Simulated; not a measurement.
C3H11AlFN: single-point calculation

- system: C3H11AlFN
- method: RKS SPW92 (LDA)/def2-TZVPP

The geometry comes from this level: PBE0-D4/def2-TZVP.

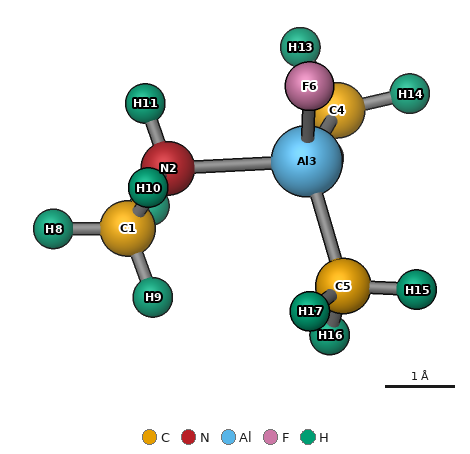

*The input geometry (ball-and-stick view, seen at a tilt; atoms are numbered from 1 in the order of the input). Sticks mark near contacts.*

Bond lengths as drawn: Al–C 1.97 Å, Al–F 1.69 Å, Al–N 2.05 Å, C–H 1.09 to 1.10 Å, C–N 1.47 Å and H–N 1.02 Å.

## Key numbers

| quantity | value |
| --- | --- |
| outcome | converged |
| total energy | −14011.3639 eV |
| SCF solution under orbital rotations | stable |
| HOMO | −5.81 eV |
| LUMO | −0.84 eV |
| hardware | 4 threads of Arm Neoverse V2, 23 GiB of memory available, shared host |
| wall time | 1.9 s (CPU time 6.7 s) |
| peak memory | 0.57 GiB |

## The input
```yaml
crystal:
  periodic: [false, false, false]
  atoms:
    - {symbol: C, position_ang: [0.128978, -1.965648, -0.371307]}
    - {symbol: N, position_ang: [-0.105434, -0.767517, -1.187904]}
    - {symbol: Al, position_ang: [-0.123144, 1.021479, -0.195752]}
    - {symbol: C, position_ang: [1.699477, 1.152389, 0.530373]}
    - {symbol: C, position_ang: [-1.665413, 0.851442, 1.012066]}
    - {symbol: F, position_ang: [-0.403970, 1.928487, -1.591180]}
    - {symbol: H, position_ang: [1.091733, -1.868348, 0.129266]}
    - {symbol: H, position_ang: [0.124366, -2.881672, -0.965432]}
    - {symbol: H, position_ang: [-0.646302, -2.029818, 0.391463]}
    - {symbol: H, position_ang: [-0.995468, -0.833252, -1.673464]}
    - {symbol: H, position_ang: [0.601200, -0.683972, -1.913128]}
    - {symbol: H, position_ang: [1.892436, 0.427255, 1.328992]}
    - {symbol: H, position_ang: [2.474277, 1.014885, -0.232317]}
    - {symbol: H, position_ang: [1.872512, 2.141715, 0.967492]}
    - {symbol: H, position_ang: [-1.876730, 1.805016, 1.507871]}
    - {symbol: H, position_ang: [-1.500899, 0.120804, 1.812051]}
    - {symbol: H, position_ang: [-2.586520, 0.566355, 0.491312]}
basis:
  gaussian: {orbitals: def2-TZVPP}
hamiltonian: {xc: lda}
output: {orbitals: {seedname: orbitals}}
```

Command:
```bash
dft run in.yaml --threads 4 --pin off --events-out ev --progress --plain --max-ram 11315MiB
```

## The program's output
```
Functional definition: SPW92
  name "SPW92"
  cite "Dirac, Proc. Camb. Phil. Soc. 26, 376 (1930) doi:10.1017/S0305004100016108"
  cite "Slater, Phys. Rev. 81, 385 (1951) doi:10.1103/PhysRev.81.385"
  cite "Perdew & Wang, Phys. Rev. B 45, 13244 (1992) doi:10.1103/PhysRevB.45.13244"
  exchange = slater_x
  correlation = pw_c
1769 factors; their error is unknown
mean field evaluation 1: about -13981.7002 eV, gradient 1.2e2 eV
mean field evaluation 2: about -13933.1471 eV, gradient 1.8e2 eV
mean field evaluation 4: about -14010.8599 eV, gradient 1.7e1 eV
mean field evaluation 8: about -14011.3910 eV, gradient 1.0e-1 eV
mean field evaluation 16: about -14011.3638 eV, gradient 9.4e-4 eV
mean field -14011.36384500 eV, -514.9081240603 hartree, gradient 6.2e-5 eV, S^2 0.000000; 0 other end points of the search recorded, 0 dependent functions left out
reference -14011.36389485 eV, -514.9081258922 hartree; 29, 29 occupied and 322, 322 virtual orbitals, 1769 factors
Total energy: -14011.36389485 eV, -514.9081258922 hartree
```

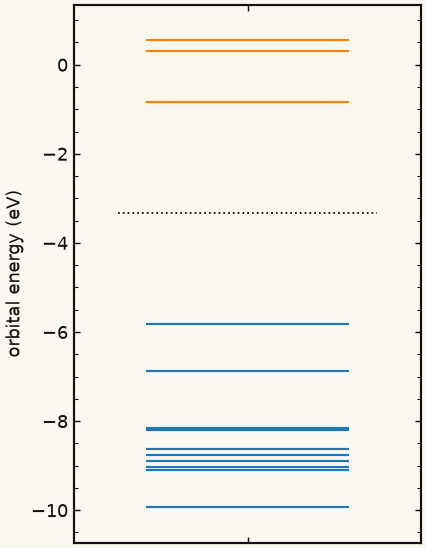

*Orbital energies near the frontier; the dotted line parts filled from empty levels, and levels within 0.02 eV of each other stand side by side.*

Highest filled −5.81 eV, lowest empty −0.84 eV, 4.97 eV apart.
